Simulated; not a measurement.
**NaVS2: which magnetic order is lowest**

Wanted: the moments of NaVS2 and the energy of each order that was tried.

Method: PBEsol with U = 3.2 eV on V d; plane-wave spin-polarised DFT, collinear, PAW, self-consistent single point; PAW set soft_1.

### 1. The structure

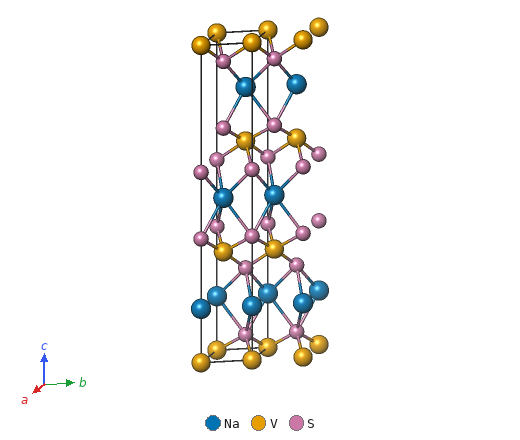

The starting structure, seen slightly off an axis (sodium blue, vanadium orange, sulfur pink). 1×2×1 cells are drawn. This picture shows the conventional cell, with its axes. Bonds to atoms that aren't drawn are left out. Some periodic images of atoms are drawn too.

### 2. Order 1, typed as ferro +

The density is converged from the given moments; the state reached depends on that start.

All moments start parallel, the simplest order.

Input file input.yaml:

```yaml
crystal:
  lattice:
    - [1.673, 0.9659070004, 7.0066666667]
    - [-1.673, 0.9659070004, 7.0066666667]
    - [0.0, -1.9318140007, 7.0066666667]
  atoms:
    - { symbol: Na, position: [0.83, 0.83, 0.83] }
    - { symbol: V, position: [0.0, 0.0, 0.0], spin: 2.0 }
    - { symbol: S, position: [0.61, 0.61, 0.61] }
    - { symbol: S, position: [0.4, 0.4, 0.4] }
magnetization:
  spin_polarized: true
kpoints:
  mp_grid: { grid: [10, 10, 10] }
hamiltonian:
  xc: pbesol
  hubbard:
    sites: [{ species: V, l: d, u_eff: 3.2 }]
    projectors: ortho-atomic
  pseudopotentials: { kind: paw, paw: { folder: soft_1 }, xc_functional: pbe }
scf:
  occupations: { method: fermi_dirac, width: 0.05 }
checkpoint:
  write: ground.run
  compress: false
  write_wavefunctions: false
  write_every: 100000
output:
  write_density: true
  write_potential: true
  elf: true
  volumetric_format: npy
```

Started as:

```bash
$ dft run input.yaml --threads 4 --pin off --max-ram 8192MiB --backend cpu --events-out ev --progress --plain --runs-dir out
```

Numbers of over 12 decimals in the logs are rounded to 6 here.

The program printed:

```text
basis.fft_grid_basis auto: the FFT boxes are laid along the combinations [[1, -1, 0], [0, 1, 0], [0, -1, 1]] of the cell's own vectors, 3.346, 7.268 and 3.346 Å long. The dense box has 24×50×24 points. Along the cell's own vectors, as sized, it would have 50×50×50, 4.34 times as many. Of the 6 symmetry operations that the crystal satisfies within crystal.symmetry.tolerance (time reversal apart; of a slab, those that  [...]
Engine: dft, x86_64-unknown-linux-gnu
Pseudopotentials: kind: paw
Pseudopotential: Na, paw, valence charge 9, recommended cutoff 420 eV (normal), soft_1/Na.paw
Pseudopotential: V, paw, valence charge 13, recommended cutoff 420 eV (normal), soft_1/V.paw
Pseudopotential: S, paw, valence charge 6, recommended cutoff 420 eV (normal), soft_1/S.paw
Functional definition: PBEsol
  exchange = pbesol_x
  correlation = pbesol_c
Crystal: 4 atoms, lattice volume = 67.935 Å³
Basis set: ecut = 420 eV, 1343 PW (Γ), FFT grids on a1−a2, a2, −a2+a3
Bands: 22, of which v1, the nominal top of the filled ones, is band 17 counted from 1 (16 counted from 0)
Symmetry: 6 space group operations
Space group: R3m (ITA 160), of the structure as read, at distance tolerance 4.1e-5 Å
Magnetic group: BNS 160.65 (UNI 1295), of the structure as read, at distance tolerance 4.1e-5 Å
k-points: 116 of 1000 (time reversal used)
Non-local potential: Na, projectors of the file, l = 0: 3, l = 1: 2, l = 2: 1
Non-local potential: V, projectors of the file, l = 0: 3, l = 1: 2, l = 2: 3, l = 3: 1
Non-local potential: S, projectors of the file, l = 0: 2, l = 1: 2, l = 2: 1
PAW form: soft (Blöchl's): semilocal exchange-correlation on the pseudo side does not see the compensation charge
PAW frozen core: Na, regenerated for the run's functional, and the local potential with it (the file was generated under x = pbe(κ = 0.804, μ = 0.219515), c = pbe(β = 0.066725))
PAW frozen core: V, regenerated for the run's functional, and the local potential with it (the file was generated under x = pbe(κ = 0.804, μ = 0.219515), c = pbe(β = 0.066725))
PAW frozen core: S, regenerated for the run's functional, and the local potential with it (the file was generated under x = pbe(κ = 0.804, μ = 0.219515), c = pbe(β = 0.066725))
PAW one-centre angular grid: Na, 110 points (default); XC on 64 Gauss nodes
PAW one-centre angular grid: V, 590 points (default); XC on 64 Gauss nodes
PAW one-centre angular grid: S, 110 points (default); XC on 64 Gauss nodes
Initial density: superposition of atomic densities (chi_scale 0.1, normalization cell, long waves kept (reshape's long-wave potential 0.34 eV rms))
Starting moments: Σ|m| = 2 μB on 1 of 4 sites
Initial wavefunctions: pseudopotential atomic-orbital guess
Functional: x = pbesol(κ = 0.804, μ = 0.123457), c = pbesol(β = 0.046)
SCF iter   1: F=—  HF=-6131.962020 eV  |F-HF|=—  |Δ(HF+E_count)|=         —  Δρ=2.99e-2 (↑2.99e-2 ↓2.85e-2)  dr2=2.20e0  dr2_m=1.33e-1  M=1.997 μB ∫|m|=2.265 μB  β_m=1.00  ethr=3.10e-3  ⟨swp⟩=6.1  Hψ=24996  notcnv=0
preconditioner: auto → Kerker (q_TF=auto, 2.431 Å⁻¹)  [metal: Δε(μ)=0.004 eV  Ē_g=8.083 eV  σ=0.050 eV  W_gap=0.02  n_scr=16 (ndim 8)  ℏωp=19.1 eV  f_vac=0.000  D(μ)=3.71/eV (n_scr^D=36)]
spin=Collinear: Kerker preconditioning applied to the charge; magnetization (m = ρ↑ − ρ↓) channel mixes plain (no charge-response kernel on spin).
SCF iter   2: F=—  HF=-6131.956669 eV  |F-HF|=—  |Δ(HF+E_count)|=   5.35e-3  Δρ=1.92e-2 (↑1.92e-2 ↓1.73e-2)  dr2=1.06e0  dr2_m=1.46e-2  M=2.000 μB ∫|m|=2.480 μB  β_m=1.00  ethr=3.10e-3  ⟨swp⟩=2.4  Hψ=8496  notcnv=0  defer=115
SCF iter   3: F=—  HF=-6131.788657 eV  |F-HF|=—  |Δ(HF+E_count)|=   1.68e-1  Δρ=7.12e-3 (↑7.12e-3 ↓6.74e-3)  dr2=3.03e-1  dr2_m=8.69e-4  M=2.000 μB ∫|m|=2.520 μB  β_m=1.00  ethr=3.10e-3  ⟨swp⟩=2.0  Hψ=8823  notcnv=0  defer=115
SCF iter   4: F=—  HF=-6131.788264 eV  |F-HF|=—  |Δ(HF+E_count)|=   3.92e-4  Δρ=5.72e-3 (↑5.72e-3 ↓5.57e-3)  dr2=8.97e-2  dr2_m=3.67e-4  M=2.000 μB ∫|m|=2.531 μB  β_m=1.00  ethr=8.92e-4  ⟨swp⟩=2.1  Hψ=8880  notcnv=0  defer=115
SCF iter   5: F=—  HF=-6131.800749 eV  |F-HF|=—  |Δ(HF+E_count)|=   1.25e-2  Δρ=2.56e-3 (↑2.56e-3 ↓2.08e-3)  dr2=8.89e-3  dr2_m=6.09e-4  M=2.000 μB ∫|m|=2.552 μB  β_m=1.00  ethr=2.64e-4  ⟨swp⟩=2.7  Hψ=10201  notcnv=0  defer=117
SCF iter   6: F=—  HF=-6131.825114 eV  |F-HF|=—  |Δ(HF+E_count)|=   2.44e-2  Δρ=1.91e-3 (↑1.91e-3 ↓1.52e-3)  dr2=5.77e-3  dr2_m=1.75e-4  M=2.000 μB ∫|m|=2.555 μB  β_m=1.00  ethr=2.62e-5  ⟨swp⟩=2.2  Hψ=7485  notcnv=0  defer=119
SCF iter   7: F=—  HF=-6131.842419 eV  |F-HF|=—  |Δ(HF+E_count)|=   1.73e-2  Δρ=2.84e-3 (↑2.84e-3 ↓5.92e-4)  dr2=1.02e-2  dr2_m=8.95e-4  M=2.000 μB ∫|m|=2.519 μB  β_m=0.30  ethr=1.70e-5  ⟨swp⟩=2.0  Hψ=9784  notcnv=0  defer=125
SCF iter   8: F=—  HF=-6131.850939 eV  |F-HF|=—  |Δ(HF+E_count)|=   8.52e-3  Δρ=1.47e-3 (↑1.47e-3 ↓4.51e-4)  dr2=1.75e-3  dr2_m=3.31e-4  M=2.000 μB ∫|m|=2.548 μB  β_m=1.00  ethr=1.70e-5  ⟨swp⟩=2.1  Hψ=8598  notcnv=0  defer=121
SCF iter   9: F=—  HF=-6131.858186 eV  |F-HF|=—  |Δ(HF+E_count)|=   7.25e-3  Δρ=1.68e-3 (↑1.68e-3 ↓6.91e-4)  dr2=4.24e-3  dr2_m=2.15e-4  M=2.000 μB ∫|m|=2.554 μB  β_m=1.00  ethr=5.16e-6  ⟨swp⟩=2.0  Hψ=6323  notcnv=0  defer=121
SCF iter  10: F=—  HF=-6131.862724 eV  |F-HF|=—  |Δ(HF+E_count)|=   4.54e-3  Δρ=6.75e-4 (↑3.82e-4 ↓6.75e-4)  dr2=6.23e-4  dr2_m=6.64e-5  M=2.000 μB ∫|m|=2.545 μB  β_m=0.30  ethr=5.16e-6  ⟨swp⟩=2.3  Hψ=8969  notcnv=0  defer=121
[...]
spin-set hold released at iteration 20 (site moments' squared step at or under half its running peak, from the soft ceiling on): the magnetisation degrees of freedom join the quasi-Newton model from the next iteration; the mixer history was flushed
[...]
SCF iter  26: F=—  HF=-6132.091770 eV  |F-HF|=—  |Δ(HF+E_count)|=   8.60e-6  Δρ=6.37e-5 (↑6.37e-5 ↓3.21e-5)  dr2=1.47e-5  dr2_m=3.17e-7  M=2.000 μB ∫|m|=2.148 μB  β_m=0.98  ethr=1.67e-7  ⟨swp⟩=1.8  Hψ=6174  notcnv=0  defer=156
SCF iter  27: F=—  HF=-6132.091769 eV  |F-HF|=—  |Δ(HF+E_count)|=   1.48e-6  Δρ=1.11e-5 (↑1.11e-5 ↓8.50e-6)  dr2=3.53e-7  dr2_m=2.71e-8  M=2.000 μB ∫|m|=2.148 μB  β_m=0.99  ethr=4.31e-8  ⟨swp⟩=2.1  Hψ=6208  notcnv=0  defer=156
iter 28 met the thresholds in force, and the SCF goes on: an eigenvalue changes by 1.11 meV, over its tolerance of 0.50 meV (output.eigenvalues, Limitations)
SCF iter  28: F=-6132.091769 eV  HF=-6132.091769 eV  |F-HF|=4.61e-8  |Δ(HF+E_count)|=   1.04e-7  Δρ=6.06e-6 (↑6.06e-6 ↓5.07e-6)  dr2=8.85e-8  dr2_m=1.43e-9  M=2.000 μB ∫|m|=2.148 μB  β_m=0.99  ethr=2.94e-10  ⟨swp⟩=4.8  Hψ=19183  notcnv=0
SCF iter  29: F=-6132.091769 eV  HF=-6132.091769 eV  |F-HF|=5.27e-9  |Δ(HF+E_count)|=  6.42e-10  Δρ=1.54e-6 (↑1.54e-6 ↓1.29e-6)  dr2=1.06e-8  dr2_m=4.98e-11  M=2.000 μB ∫|m|=2.148 μB  ethr=2.60e-10  ⟨swp⟩=1.0  Hψ=14377  notcnv=0
SCF 1 converged in 29 iterations: F = -6132.091769 eV  dr2 = 1.06e-8
  greatest PAW one-centre occupation: 1.000 electrons in one spin orbital (limit 2), on the V atom at site 1 (counted from 0), in its partial waves of l = 0
Symmetry: 2 space group operations
k-points: 282 of 1000 (time reversal used)
Initial density: read from a saved state, or passed on in memory by an earlier SCF of this step, an earlier step, the calling program or the single point that the run made first
Starting moments: Σ|m| = 2 μB on 1 of 4 sites; this step starts from the density that it was given
Initial wavefunctions: those read from a saved state, or passed on in memory by an earlier step or the calling program
iter 1 solved again at ethr=3.12e-11 eV; its pass at ethr=2.94e-6 eV (dr2=1.06e-8 eV) is discarded
SCF iter   1: F=—  HF=-6132.091769 eV  |F-HF|=—  |Δ(HF+E_count)|=         —  Δρ=1.55e-6 (↑1.55e-6 ↓1.30e-6)  dr2=1.06e-8  dr2_m=4.90e-11  M=2.000 μB ∫|m|=2.148 μB  ethr=3.12e-11  ⟨swp⟩=1.0  Hψ=71562  notcnv=0
preconditioner: auto → none  [insulator: Δε(μ)=0.367 eV  Ē_g=8.375 eV  σ=0.050 eV  W_gap=0.81  n_scr=16 (ndim 8)  ℏωp=19.1 eV  f_vac=0.041  D(μ)=0.01/eV (n_scr^D=0)  ε∞_Penn≈6.2]
SCF iter   2: F=—  HF=-6132.091769 eV  |F-HF|=—  |Δ(HF+E_count)|=   1.93e-7  Δρ=1.82e-5 (↑1.82e-5 ↓1.50e-5)  dr2=7.49e-7  dr2_m=1.70e-8  M=2.000 μB ∫|m|=2.148 μB  ethr=2.94e-6  ⟨swp⟩=1.0  Hψ=54215  notcnv=0
SCF iter   3: F=—  HF=-6132.091769 eV  |F-HF|=—  |Δ(HF+E_count)|=   4.16e-8  Δρ=3.84e-6 (↑3.84e-6 ↓2.80e-6)  dr2=5.22e-8  dr2_m=2.75e-9  M=2.000 μB ∫|m|=2.148 μB  ethr=2.94e-10  ⟨swp⟩=2.0  Hψ=29425  notcnv=0
SCF iter   4: F=-6132.091769 eV  HF=-6132.091769 eV  |F-HF|=1.75e-10  |Δ(HF+E_count)|=   1.53e-7  Δρ=3.71e-7 (↑3.71e-7 ↓2.66e-7)  dr2=3.03e-10  dr2_m=1.87e-11  M=2.000 μB ∫|m|=2.148 μB  ethr=1.93e-10  ⟨swp⟩=1.0  Hψ=27072  notcnv=0
an SCF along what the orbitals of the run's state read of its open shells (or to have them read: on a GPU, or by another smearing), with 4 of the crystal's symmetry operations given up (282 k-points in place of 116), reached no lower state that the run goes on to. This is no proof of a minimum
SCF converged after 29 iterations
an eigenvalue changed by more than its tolerance at an iteration that met the thresholds in force, so the SCF went on 1 time: the last check found none over its tolerance
Magnetization: 2.0000 μB (18.0000 up, 16.0000 down)
Absolute magnetization: 2.1484 μB (∫|ρ↑−ρ↓|, with the PAW one-centre terms)
Spin contamination: 0.0276 ħ² per cell (⟨S²⟩ above its minimum at these occupations)
Per-site moments (μB) at R_I (Å): [(0.00530148, 1.156521), (1.616781, 0.936175), (-0.020043, 0.936175), (-0.00857835, 0.984454)]
Free energy (F): -6132.091769 eV
Harris-Foulkes:  -6132.091769 eV  (|F-HF|=5.27e-9)
Internal energy: -6132.091564 eV  (E = F + TS)
E sigma→0 (E₀):  -6132.091666 eV
Entropy (-TS):   -0.000205 eV (-0.051 meV/atom)
Fermi energy:    8.942484 eV
--- Per-component energies (eV) ---
  E_band       = -404.967972
  E_kinetic    = 629.821723
  E_local      = -3304.958378  (includes V_loc(G=0)·N_el)
  E_nonlocal   = 432.593878
  E_hartree    = 1265.920929
  E_xc         = -330.678487
  E_vxc        = -362.590466  (∫ρ·V_xc dr)
  E_hubbard    = 2.130213  (on-site DFT+U / exact-exchange correction)
  E_vhub       = -1.633773  (the Hubbard potential's part of the band-sum identity)
  E_paw        = -2568.323961  (= ΣΔE_a)
  E_vpaw       = -330.040530  (= ΣTr[D̂ρ^β])
  E_aug_tail   = 0.001080  (compensation charges beyond the density's cutoff)
  E_ewald      = -2258.926833
  E_core_change = 0.328272  (= ΣΔE_core)
  E_smearing   = -0.000205  (= −TS)
  E_closure    = 0.000000  (closes the sum)
  Σ components = -6132.091769   (vs F -6132.091769, Δ=0.00e0)
--- Band table (eV; the first three rows and the last of 232) ---
  k-point 0 ↑: bands = [... 13 lower, 6.6792, 6.6792, 6.7957, 8.5369, 8.5369, 9.0155, 11.5997, 12.2950, ... 1 higher]
  k-point 1 ↑: bands = [... 13 lower, 6.3705, 6.4883, 7.0956, 8.0686, 8.6151, 9.1569, 11.6705, 11.9430, ... 1 higher]
  k-point 2 ↑: bands = [... 13 lower, 5.5041, 6.1447, 7.2493, 7.5239, 8.6370, 9.4450, 11.1881, 11.9434, ... 1 higher]
  k-point 115 ↓: bands = [... 13 lower, 5.8558, 8.5934, 8.5934, 10.9366, 10.9366, 10.9667, 12.1533, 13.2428, ... 1 higher]
Occupation matrices written to <dir>
```

Run time: 71 s. Hardware: 4 threads of Intel Xeon Platinum 8488C (Sapphire Rapids), shared host; peak memory 2.3 GiB.

Reading the cycles: dr2 is the Hartree energy of the density residual (eV), the measure of convergence; HF is the Harris–Foulkes estimate of the energy, which meets the free energy F at convergence.

Site moment by atom:

| atom | site moment (μB) |
| --- | --- |
| Na1 | 0.01 |
| V2 | 1.62 |
| S3 | -0.02 |
| S4 | -0.01 |

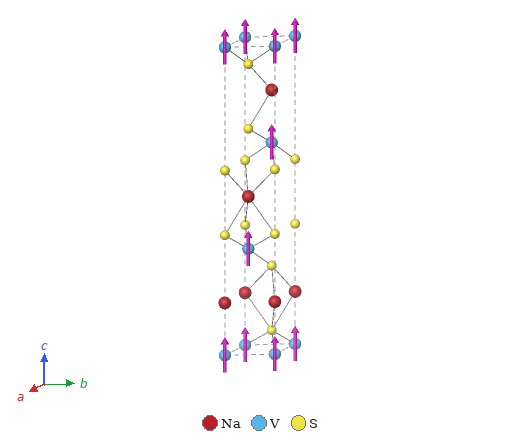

Site moment as arrows, the longest 1.62 μB. Up and down stand for the sign. Arrows give size and sign along the axis of quantisation, drawn up and down the page. Bonds to atoms that aren't drawn are left out. Some periodic images of atoms are drawn too.

The run ends ferromagnetic, with moments up to 1.62 μB.

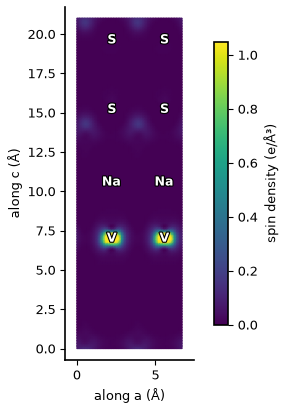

Spin density in the ac plane of the conventional cell at fractional y = 0.333, with atoms of Na and V and S within 0.2 Å of it.

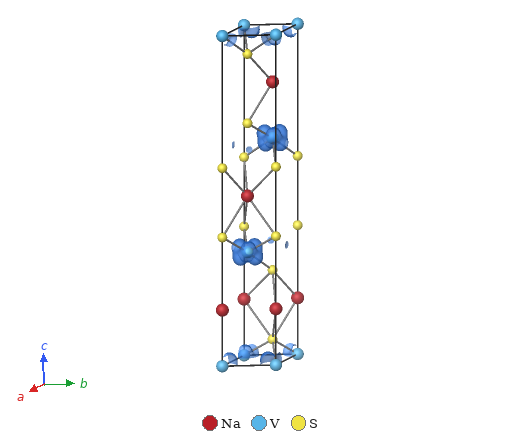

Surface of spin density = 0.13 e/Å³, which holds about 70 % of the integral of its size. Bonds to atoms that aren't drawn are left out.

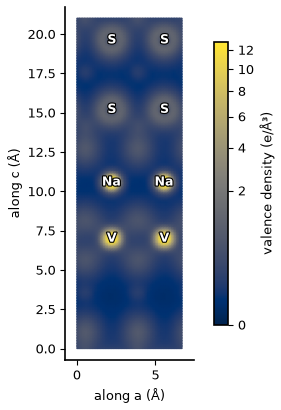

Valence density in the ac plane of the conventional cell at fractional y = 0.333, with atoms of Na and V and S within 0.2 Å of it. It is the smooth field of the valence electrons, not physical close to the nuclei. The colour scale is stretched toward low values.

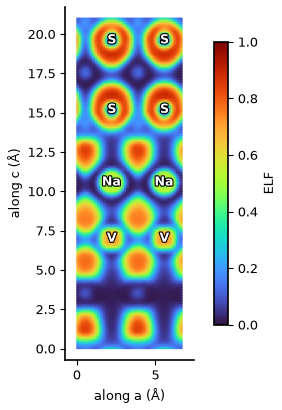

ELF in the ac plane of the conventional cell at fractional y = 0.333, with atoms of Na and V and S within 0.2 Å of it. It is the smooth field of the valence electrons, not physical close to the nuclei.

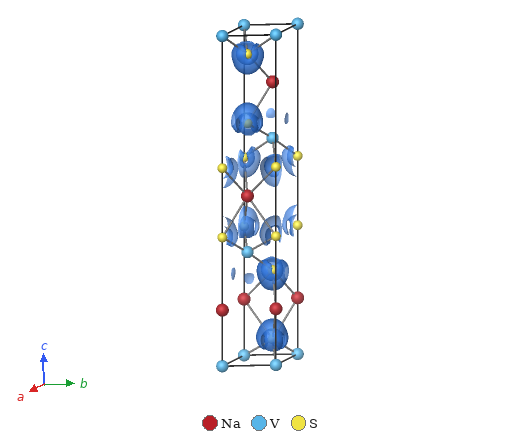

Surface of ELF = 0.81. Bonds to atoms that aren't drawn are left out.

(Continued in part 2 of 2.)

[Logs and program files are shortened in this print: banners, set-up blocks, solver, clock and traceback lines can be left out without a mark of their own.]

[Logs are printed without paths, hosts, clocks, repeated set-up lines and the standing remarks that a program may print on its own settings, such as how far it seeks lower states.]

[Hosts, paths, dates, database ids (printed as entryN), source tags and the programs' standing remarks are cut or masked in the printed files.]

[Where a cell is said to come from a database of computed structures, the database is the Materials Project.]
